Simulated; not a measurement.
# Geometry relaxation of ZnCd₃S₄

ZnCd₃S₄ (I-42m, 8 atoms in the cell), computed with DFT PBE, scalar-relativistic, plane waves, PAW, no spin polarisation.

The structure was made by a generator, so it may or may not be a known phase. Figures and captions count atoms from 1; the log counts them from 0 in places.

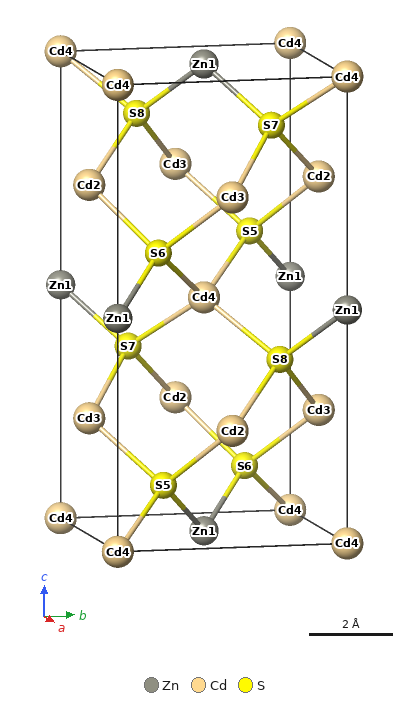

Figure 1. The starting structure (ball-and-stick view of the cell 2 times as large as that of the calculation, set on its symmetry axes, seen slightly off an axis; atoms are numbered from 1 in the order of the input). Near neighbours in the crystal (not all of them lie inside the picture): Zn has 4 S at 2.35 Å; Cd has 4 S at 2.53 to 2.55 Å; S has 3 Cd at 2.53 to 2.55 Å and 1 Zn at 2.35 Å.

Key numbers

- outcome: converged
- space group (tolerance 0.01 Å): I-42m (121)
- electrons treated: 96
- free energy: −31696.1348 eV
- Fermi energy: 7.236 eV
- gap on the k-point mesh: 1.28 eV
- pressure: 1.89 GPa
- final volume: 189.35 Å³
- largest force (length of the vector) at the end: 0.006 eV/Å
- final cell: a = 7.028 Å, b = 7.028 Å, c = 7.028 Å, α = 131.73°, β = 131.73°, γ = 70.65°
- hardware: 1 thread of Intel Xeon (Sapphire Rapids), 64 GiB of memory available, shared host
- wall time: 87 s
- peak memory: 0.78 GiB

Input file
```yaml
crystal:
  lattice:
    - [-2.8732629455, 2.8732629455, 5.7338466326]
    - [2.8732629455, -2.8732629455, 5.7338466326]
    - [2.8732629455, 2.8732629455, -5.7338466326]
  atoms:
    - { symbol: Zn, position: [0.5, 0.5, 0.0] }
    - { symbol: Cd, position: [0.75, 0.25, 0.5] }
    - { symbol: Cd, position: [0.25, 0.75, 0.5] }
    - { symbol: Cd, position: [0.0, 0.0, 0.0] }
    - { symbol: S, position: [0.3833528756, 0.8538213669, 0.0] }
    - { symbol: S, position: [0.8538213669, 0.3833528756, 0.0] }
    - { symbol: S, position: [0.6166471244, 0.6166471244, 0.4704684914] }
    - { symbol: S, position: [0.1461786331, 0.1461786331, 0.5295315086] }
basis:
  ecutwfc: 420
kpoints:
  mp_grid: { grid: [8, 8, 8] }
hamiltonian:
  xc: pbe
scf:
  occupations: { method: gaussian, width: 0.02 }
output:
  forces: true
  stress: true
  eigenvalues: true
relax:
  adjacent_minimum: "off"
  f_tol: 0.01
  max_steps: 30
  cell: { stress_tol: 0.1, fix: [volume] }
```

Run as:
```bash
dft run input.yaml --threads 1 --pin off --max-ram 2560MiB --backend cpu --events-out ev --progress --plain --runs-dir out
```

What the program printed
```
Engine: dft, x86_64-unknown-linux-gnu
Pseudopotentials: kind: paw
Pseudopotential: Zn, paw, valence charge 12, recommended cutoff 420 eV (normal), Zn.paw
Pseudopotential: Cd, paw, valence charge 20, recommended cutoff 420 eV (normal), Cd.paw
Pseudopotential: S, paw, valence charge 6, recommended cutoff 420 eV (normal), S.paw
Functional definition: PBE
  parameter kappa = 0.804
  parameter beta = 0.06672455060314922
  exchange = pbe_x(kappa = kappa, mu = beta*pi^2/3)
  correlation = pbe_c(beta = beta)
Crystal: 8 atoms, lattice volume = 189.346 Å³
Basis set: ecut = 420 eV, 3739 PW (Γ), exchange–correlation on 96×96×96 points (8 copies of the dense FFT grid, shifted against one another)
Bands: 58, of which v1, the nominal top of the filled ones, is band 48 counted from 1 (47 counted from 0)
Symmetry: 8 space group operations
Space group: I-42m (ITA 121), of the structure as read, at distance tolerance 5.7e-5 Å
k-points: 59 of 512 (time reversal used)
Non-local potential: Zn, projectors of the file, l = 0: 2, l = 1: 2, l = 2: 3, l = 3: 1
Non-local potential: Cd, projectors of the file, l = 0: 3, l = 1: 2, l = 2: 2, l = 3: 1
Non-local potential: S, projectors of the file, l = 0: 2, l = 1: 2, l = 2: 2
PAW form: soft (Blöchl's): semilocal exchange-correlation on the pseudo side does not see the compensation charge
PAW one-centre angular grid: Zn, 590 points (default); XC on 64 Gauss nodes
PAW one-centre angular grid: Cd, 590 points (default); XC on 64 Gauss nodes
PAW one-centre angular grid: S, 110 points (default); XC on 64 Gauss nodes
Initial density: superposition of atomic densities (neutral atoms: chi_scale 0, normalization atom), corrected by the library's trained network
Initial wavefunctions: pseudopotential atomic-orbital guess
Functional: x = pbe(κ = 0.804, μ = 0.2195149727645171), c = pbe(β = 0.06672455060314922)
SCF iter   1: F=—  HF=-31696.131861 eV  |F-HF|=—  |Δ(HF+E_count)|=         —  Δρ=6.02e-4  dr2=9.54e-4  ethr=1.77e-3  ⟨swp⟩=7.0  Hψ=12681  notcnv=0  defer=9
preconditioner: auto → Resta (q_TF=auto, 2.436 Å⁻¹)  ε∞=5.2  [insulator: Δε(μ)=1.275 eV  Ē_g=11.187 eV  σ=0.020 eV  W_gap=1.00  n_scr=36 (ndim 8)  ℏωp=22.9 eV  f_vac=0.108  D(μ)=0.00/eV (n_scr^D=0)  ε∞_Penn≈5.2]
SCF iter   2: F=—  HF=-31696.134609 eV  |F-HF|=—  |Δ(HF+E_count)|=   2.75e-3  Δρ=3.49e-4  dr2=2.66e-4  ethr=9.94e-7  ⟨swp⟩=2.9  Hψ=7224  notcnv=0  defer=147
SCF iter   3: F=—  HF=-31696.134747 eV  |F-HF|=—  |Δ(HF+E_count)|=   1.39e-4  Δρ=1.63e-4  dr2=3.67e-5  ethr=2.77e-7  ⟨swp⟩=2.0  Hψ=5302  notcnv=0  defer=147
SCF iter   4: F=—  HF=-31696.134760 eV  |F-HF|=—  |Δ(HF+E_count)|=   1.22e-5  Δρ=7.50e-5  dr2=9.59e-6  ethr=3.82e-8  ⟨swp⟩=2.0  Hψ=4316  notcnv=0  defer=147
SCF iter   5: F=—  HF=-31696.134764 eV  |F-HF|=—  |Δ(HF+E_count)|=   4.02e-6  Δρ=3.81e-5  dr2=3.22e-6  ethr=9.99e-9  ⟨swp⟩=2.0  Hψ=4101  notcnv=0  defer=147
SCF iter   6: F=—  HF=-31696.134768 eV  |F-HF|=—  |Δ(HF+E_count)|=   4.74e-6  Δρ=1.08e-5  dr2=2.79e-7  ethr=3.36e-9  ⟨swp⟩=2.0  Hψ=5328  notcnv=0  defer=147
SCF iter   7: F=-31696.134769 eV  HF=-31696.134769 eV  |F-HF|=4.04e-8  |Δ(HF+E_count)|=   4.34e-7  Δρ=3.60e-6  dr2=2.85e-8  ethr=1.04e-10  ⟨swp⟩=9.2  Hψ=14314  notcnv=0
SCF 1 converged in 7 iterations: F = -31696.134769 eV  dr2 = 2.85e-8
  greatest PAW one-centre occupation: 1.000 electrons in one spin orbital (limit 2), on the Cd atom at site 2 (counted from 0), in its partial waves of l = 0
relax step   1: F+E_penalty+E_count = -31696.13476876 eV  Δ(F+E_penalty+E_count) = +0.000e0 eV  max|allowed force component| = 6.213e-3 eV/Å  Δτ_max = 0.0000 Å  P = +1.892 GPa  Ω = 189.346 Å³  fix = [volume]  reactions: volume +1.892 GPa  (7 SCF iters, dr2 threshold 1.00e-7 eV, accepted)
Initial density: handed on by an earlier stage of this run
Initial wavefunctions: pseudopotential atomic-orbital guess (no wavefunctions were taken with the density)
iter 1 solved again at ethr=1.18e-7 eV; its pass at ethr=3.10e-3 eV (dr2=1.13e-4 eV) is discarded
SCF iter   1: F=—  HF=-31696.134760 eV  |F-HF|=—  |Δ(HF+E_count)|=         —  Δρ=3.87e-6  dr2=3.03e-8  ethr=1.18e-7  ⟨swp⟩=3.1  Hψ=22380  notcnv=0
eigensolver tolerance schedule: the retry pair's looser diagonalisation over-reported the residual by 3728.65 of it (diagonalisation noise at 0.16 of the residual, at the tolerance the schedule requests for it); recorded, not acted on — ethr = c·dr2/N_el stays at c = 1.0e-1
preconditioner: auto → Resta (q_TF=auto, 2.436 Å⁻¹)  ε∞=5.2  [insulator: Δε(μ)=1.281 eV  Ē_g=11.182 eV  σ=0.020 eV  W_gap=1.00  n_scr=36 (ndim 8)  ℏωp=22.9 eV  f_vac=0.106  D(μ)=0.00/eV (n_scr^D=0)  ε∞_Penn≈5.2]
SCF iter   2: F=—  HF=-31696.134769 eV  |F-HF|=—  |Δ(HF+E_count)|=   9.09e-6  Δρ=2.07e-6  dr2=1.22e-8  ethr=3.16e-11  ⟨swp⟩=2.4  Hψ=6332  notcnv=0
SCF iter   3: F=—  HF=-31696.134769 eV  |F-HF|=—  |Δ(HF+E_count)|=   2.07e-8  Δρ=1.93e-6  dr2=6.05e-9  ethr=1.27e-11  ⟨swp⟩=2.0  Hψ=5058  notcnv=0
SCF iter   4: F=—  HF=-31696.134769 eV  |F-HF|=—  |Δ(HF+E_count)|=   6.97e-9  Δρ=4.27e-7  dr2=5.71e-10  ethr=6.30e-12  ⟨swp⟩=2.0  Hψ=5114  notcnv=0
SCF iter   5: F=-31696.134769 eV  HF=-31696.134769 eV  |F-HF|=5.82e-11  |Δ(HF+E_count)|=   1.10e-9  Δρ=1.66e-7  dr2=4.27e-11  ethr=1.00e-12  ⟨swp⟩=4.1  Hψ=11069  notcnv=0
SCF 2 converged in 5 iterations: F = -31696.134769 eV  dr2 = 4.27e-11
relax step   2: F+E_penalty+E_count = -31696.13476878 eV  Δ(F+E_penalty+E_count) = -1.311e-8 eV  max|allowed force component| = 6.210e-3 eV/Å  Δτ_max = 0.0000 Å  P = +1.892 GPa  Ω = 189.346 Å³  fix = [volume]  reactions: volume +1.892 GPa  stress off target by 1.24e-2 GPa on what of the cell is left free  SCF on the basis re-selected at this cell (its energy is not comparable with the rows above)  (5 SCF iters)
```

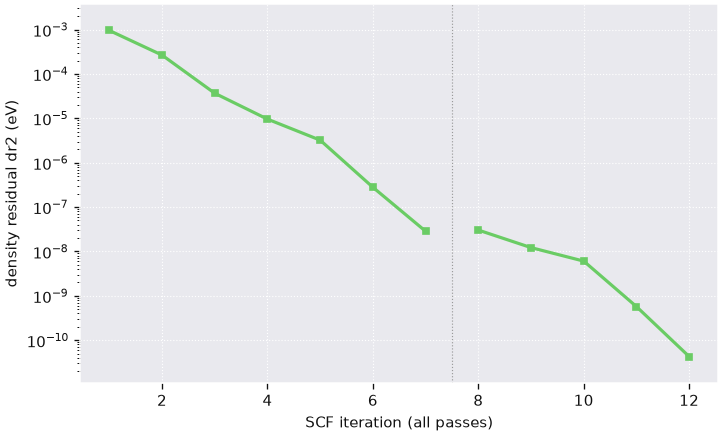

Figure 2. Convergence of the self-consistent field: density residual dr2 against the SCF iteration. The dotted lines part the SCF passes of the relaxation: geometry steps, rejected trials and re-solves on a re-selected basis. The passes take 7 and 5 iterations.

```
basis re-selected at this cell: Δ(F+E_penalty+E_count) = -1.311e-8 eV, ΔP = +0.000 GPa vs the last step (what re-selecting the basis moved, of the pressure what is left beyond the Pulay correction that the steps carried, after the strain that the cell walked since its last selection, with what the two solves' SCF thresholds leave and, on support functions, any second-order correction that the steps lacked; it is no measure of the basis error at this ecutwfc). This SCF's stress stands 1.24e-2 GPa from its target on what of the cell is left free (relax.cell.stress_tol is 1.00e-1 GPa) and its largest allowed force component is 6.21e-3 eV/Å (relax.f_tol is 1.00e-2 eV/Å): within both
SCF converged after 5 iterations
Free energy (F): -31696.134769 eV
Harris-Foulkes:  -31696.134769 eV  (|F-HF|=5.82e-11)
Internal energy: -31696.134769 eV  (E = F + TS)
E sigma→0 (E₀):  -31696.134769 eV
Fermi energy:    7.235644 eV
--- Per-component energies (eV) ---
  E_band       = -1523.326512
  E_kinetic    = 2073.281986
  E_local      = -14157.222114  (includes V_loc(G=0)·N_el)
  E_nonlocal   = 829.392915
  E_hartree    = 6418.166801
  E_xc         = -1055.801604
  E_vxc        = -1066.515437  (∫ρ·V_xc dr)
  E_paw        = -16480.092478  (= ΣΔE_a)
  E_vpaw       = -2038.597181  (= ΣTr[D̂ρ^β])
  E_aug_tail   = -0.000307  (compensation charges beyond the density's cutoff)
  E_ewald      = -9323.859967
  E_smearing   = -0.000000  (= −TS)
  E_closure    = 0.000000  (closes the sum)
  Σ components = -31696.134769   (vs F -31696.134769, Δ=0.00e0)
--- Forces (eV/Å), atoms counted from 1 ---
  atom   1  Zn     0.00000000    -0.00000000     0.00000000
  atom   2  Cd     0.00000000    -0.00000000     0.00000000
  atom   3  Cd     0.00000000    -0.00000000     0.00000000
  atom   4  Cd    -0.00000000    -0.00000000     0.00000000
  atom   5  S      0.00035981    -0.00035981    -0.00621029
  atom   6  S     -0.00035981     0.00035981    -0.00621029
  atom   7  S      0.00035981     0.00035981     0.00621029
  atom   8  S     -0.00035981    -0.00035981     0.00621029
  max |Σ_I F_I| component: 1.08e-16 eV/Å
--- Stress (GPa, compression-positive) ---
        1.897859      -0.000000      -0.000000
       -0.000000       1.897859       0.000000
       -0.000000       0.000000       1.879211
  P = ⅓ Tr σ = 1.8916 GPa (18.916 kbar)
--- Band table (eV; the first three rows and the last of 59) ---
  k-point 0: bands = ["-94.7514", "-94.7123", "-94.7123", "-55.8412", "-55.8147", "-55.8147", "-55.7890", "-55.7890", "-55.7886", "-55.7886", "-55.7770", "-55.7769", "-5.9065", "-5.1847", "-5.1813", "-5.1813", "-1.0627", "-1.0463", "-1.0463", "-0.8849", "-0.8354", "-0.8244", "-0.8244", "-0.8244", "-0.6867", "-0.6672", "-0.6481", "-0.5981", "-0.4500", "-0.3749", "-0.3749", "0.7936", "0.8146", "0.8196", "0.8738", "0.8738", "2.0372", "2.7974", "2.8528", "4.2029", "4.2029", "4.2894", "4.3352", "4.7258", "4.7258", "6.5677", "6.5950", "6.5950", "7.8760", "10.1295", "10.7773", "12.0099", "12.0788", "12.0788", "12.3023", "13.0718", "13.0718", "13.0748"]
  k-point 1: bands = ["-94.7514", "-94.7123", "-94.7123", "-55.8412", "-55.8147", "-55.8147", "-55.7890", "-55.7890", "-55.7887", "-55.7886", "-55.7770", "-55.7769", "-5.8573", "-5.2105", "-5.2012", "-5.1856", "-1.0544", "-1.0387", "-1.0387", "-0.8740", "-0.8568", "-0.8324", "-0.8311", "-0.8154", "-0.6925", "-0.6656", "-0.6487", "-0.6110", "-0.4267", "-0.4019", "-0.3862", "0.7997", "0.8145", "0.8264", "0.8349", "0.8672", "2.0811", "2.7510", "2.7990", "4.0569", "4.1649", "4.3397", "4.6562", "4.8703", "4.9092", "5.8684", "6.3968", "6.5519", "8.5389", "10.4009", "11.0907", "11.7001", "11.8555", "12.1520", "12.3701", "12.9229", "13.2118", "13.2415"]
  k-point 2: bands = ["-94.7514", "-94.7123", "-94.7123", "-55.8412", "-55.8147", "-55.8147", "-55.7890", "-55.7888", "-55.7888", "-55.7886", "-55.7770", "-55.7770", "-5.7273", "-5.2778", "-5.2492", "-5.1984", "-1.0320", "-1.0193", "-0.9984", "-0.9115", "-0.9024", "-0.8776", "-0.7887", "-0.7688", "-0.6925", "-0.6729", "-0.6584", "-0.6222", "-0.4607", "-0.4107", "-0.3876", "0.7621", "0.8064", "0.8211", "0.8518", "0.8575", "2.0758", "2.4662", "2.7032", "3.9409", "4.4577", "4.6988", "4.7919", "4.9971", "5.3737", "5.3782", "5.8968", "6.4132", "9.4717", "10.7494", "10.9727", "11.0462", "12.0699", "12.4185", "12.4777", "12.7860", "13.4626", "13.5282"]
  k-point 58: bands = ["-94.7514", "-94.7123", "-94.7123", "-55.8411", "-55.8147", "-55.8147", "-55.7890", "-55.7890", "-55.7886", "-55.7886", "-55.7770", "-55.7769", "-5.6402", "-5.4612", "-5.1795", "-5.1795", "-1.0138", "-0.9642", "-0.9642", "-0.9125", "-0.8652", "-0.8519", "-0.8482", "-0.8482", "-0.7528", "-0.7079", "-0.6511", "-0.6084", "-0.5726", "-0.4850", "-0.4850", "0.6290", "0.7976", "0.7976", "0.7982", "0.8194", "2.2806", "2.7405", "4.1368", "4.2383", "4.6495", "4.6495", "4.6718", "4.7605", "5.4491", "5.4491", "5.6524", "5.6524", "10.1676", "10.1676", "10.1880", "10.3481", "10.7314", "11.1877", "11.3791", "11.3951", "14.6354", "14.6354"]
--- Relaxed structure (1 steps of the walk, 1 accepted, 1 SCFs on fresh bases) ---
  F+E_penalty+E_count = -31696.13476878 eV   max|allowed force component| = 6.210e-3 eV/Å   (the final SCF, on the basis selected at the relaxed cell)
  cell:  # Å, volume = 189.3463 Å³
    - [-2.8732629455, 2.8732629455, 5.7338466326]
    - [2.8732629455, -2.8732629455, 5.7338466326]
    - [2.8732629455, 2.8732629455, -5.7338466326]
  atoms:
    - { symbol: Zn, position: [0.5000000000000001, 0.5000000000000001, 0.0] }
    - { symbol: Cd, position: [0.75, 0.2500000000000001, 0.49999999999999994] }
    - { symbol: Cd, position: [0.2500000000000001, 0.75, 0.49999999999999994] }
    - { symbol: Cd, position: [0.0, 0.0, 0.0] }
    - { symbol: S, position: [0.3833528755750001, 0.853821366925, 0.0] }
    - { symbol: S, position: [0.853821366925, 0.3833528755750001, 0.0] }
    - { symbol: S, position: [0.6166471244249999, 0.6166471244249999, 0.47046849134999996] }
    - { symbol: S, position: [0.146178633075, 0.146178633075, 0.52953150865] }
```

Trajectory as extended XYZ (Å, eV, eV/Å), 2 frames, from step=1 to step=2
```
8
Lattice="-2.8733 2.8733 5.7338 2.8733 -2.8733 5.7338 2.8733 2.8733 -5.7338" Properties=species:S:1:pos:R:3:forces:R:3 step=1 energy=-31696.13477 pressure_GPa=1.89
Zn    0.0000    0.0000    5.7338    0.0000   0.0000   0.0000
Cd    0.0000    2.8733    2.8669    0.0000   0.0000   0.0000
Cd    2.8733    0.0000    2.8669    0.0000   0.0000   0.0000
Cd    0.0000    0.0000    0.0000    0.0000   0.0000   0.0000
S     1.3518   -1.3518    7.0938    0.0004  -0.0004  -0.0062
S    -1.3518    1.3518    7.0938   -0.0004   0.0004  -0.0062
S     1.3518    1.3518    4.3739    0.0004   0.0004   0.0062
S     1.5215    1.5215   -1.3599   -0.0004  -0.0004   0.0062
8
Lattice="-2.8733 2.8733 5.7338 2.8733 -2.8733 5.7338 2.8733 2.8733 -5.7338" Properties=species:S:1:pos:R:3:forces:R:3 step=2 energy=-31696.13477 pressure_GPa=1.89
Zn    0.0000    0.0000    5.7338    0.0000   0.0000   0.0000
Cd    0.0000    2.8733    2.8669    0.0000   0.0000   0.0000
Cd    2.8733    0.0000    2.8669    0.0000   0.0000   0.0000
Cd    0.0000    0.0000    0.0000    0.0000   0.0000   0.0000
S     1.3518   -1.3518    7.0938    0.0004  -0.0004  -0.0062
S    -1.3518    1.3518    7.0938   -0.0004   0.0004  -0.0062
S     1.3518    1.3518    4.3739    0.0004   0.0004   0.0062
S     1.5215    1.5215   -1.3599   -0.0004  -0.0004   0.0062
```
